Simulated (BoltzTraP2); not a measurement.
# BP: Seebeck coefficient across the gap

BP (space group P6₃mc, No. 186), with a = 3.158 Å and c = 5.241 Å. Bands from the unnamed code with LDA, interpolated and summed by BoltzTraP2 with a constant relaxation time.

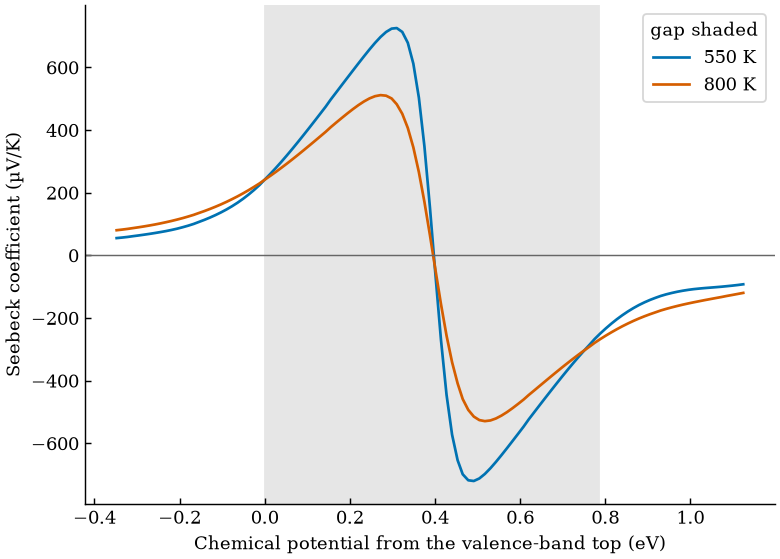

At 550 K S reaches 726 µV/K on the hole side of the gap and −720 µV/K on the electron side. It passes through zero at 0.40 eV, where the parts of holes and electrons cancel, close to the middle of the gap. The rule of Goldsmid and Sharp, E_g ≈ 2e|S|T at the largest |S|, gives 0.80 eV; the gap of these bands is 0.79 eV. LDA tends to make gaps too small, and the peaks with them. This is not the usual form of BP, which has the space group F4̄3m.

Values given without a source come from calculations.

Measured cost of this study's runs, whether or not they are used above (LDA, BP, 4 atoms), all on 2 threads of Intel Xeon Platinum 8259CL at 2.50GHz (Skylake/Cascade Lake), shared host:

| program | run | k-mesh | cutoff | dense mesh | wall time |
| --- | --- | --- | --- | --- | --- |
| unnamed code | cell relaxation | 12×12×6 | 420 eV | – | 4.7 s |
| unnamed code | SCF, dense-mesh levels and bands, from a saved state | 12×12×6 | 420 eV | 24×24×12 | 11 s |
| BoltzTraP2 | BoltzTraP2 interpolation and integration | – | – | 24×24×12 | 9.9 s |
